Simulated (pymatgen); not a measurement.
# X-ray and neutron powder patterns of BaGaSi

BaGaSi, hexagonal, space group P6̄m2 (No. 187), a = 4.238 Å and c = 5.182 Å (computed by DFT). Both patterns were computed from this one structure by kinematic theory, for X-rays of 0.3542 Å and neutrons of 2.52 Å (nuclear scattering alone). The axis Q = 4π sin θ/λ doesn’t depend on the wavelength, so lines of the same planes stand at the same place.

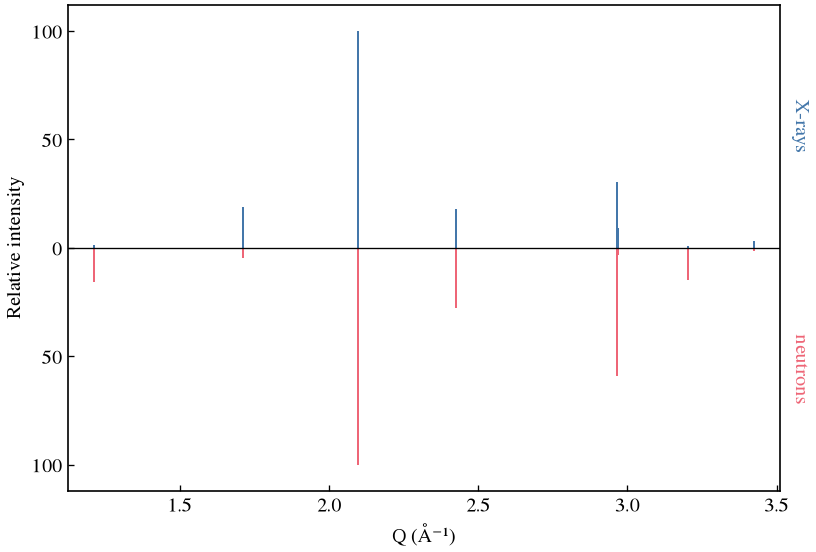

(101), at d = 2.995 Å, is the strongest line with both in the range shown. (110) goes from 30 % with X-rays to 59 % with neutrons. X-rays scatter from electrons, so Ba with 56 of them outweighs Si with 14, and the atoms' scattering falls off towards high Q. Neutrons scatter from nuclei, without such a fall-off, and with scattering lengths that have nothing to do with the number of electrons: 5.1 fm for Ba, 7.3 fm for Ga and 4.1 fm for Si. The X-ray pattern was computed with B factors of 0.6 to 1.3 Å², the neutron pattern with B factors of 0.7 to 1.1 Å². Both patterns are scaled to their strongest line in the range shown; lines under about 0.5 % are missing. The run says nothing on whether this crystal structure is the stable one.

What the underlying runs cost (pymatgen, BaGaSi), all on 1 thread of Arm Neoverse V2, shared host:

| run | wall time |
| --- | --- |
| X-ray powder pattern | 1.2 s |
| neutron powder pattern | 1.3 s |
